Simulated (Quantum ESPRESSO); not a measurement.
# Atoms in AlNi₃

AlNi₃ (space group Pm3̄m, No. 221), with a = 3.565 Å. This is the relaxed structure, by PBE in Quantum ESPRESSO.

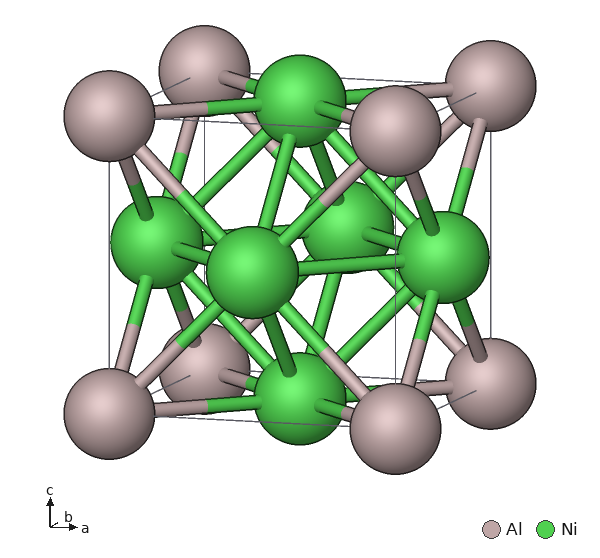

The picture shows more atoms than one cell owns: a corner is shared by eight cells, an edge by four and a face by two. That gives:

```
element        place  drawn  share of each  atoms
     Al  at a corner      8            1/8      1
     Ni    on a face      6            1/2      3
```

So the cell holds 1 Al and 3 Ni, which is one formula unit of AlNi₃.

Its volume is 45.30 Å³ and the atoms in it weigh 203.06 u, so the density is 203.06 × 1.6605 / 45.30 = 7.44 g/cm³.

Cost of the run (Quantum ESPRESSO's pw.x, cell relaxation, PBE, spin-polarised, AlNi3, 4 atoms, k-mesh 8×8×8, cutoff 612.3 eV): 1.8 min of wall time on 4 MPI ranks of Arm Neoverse V1, shared host.

[This study's Quantum ESPRESSO runs used version 7.5.]
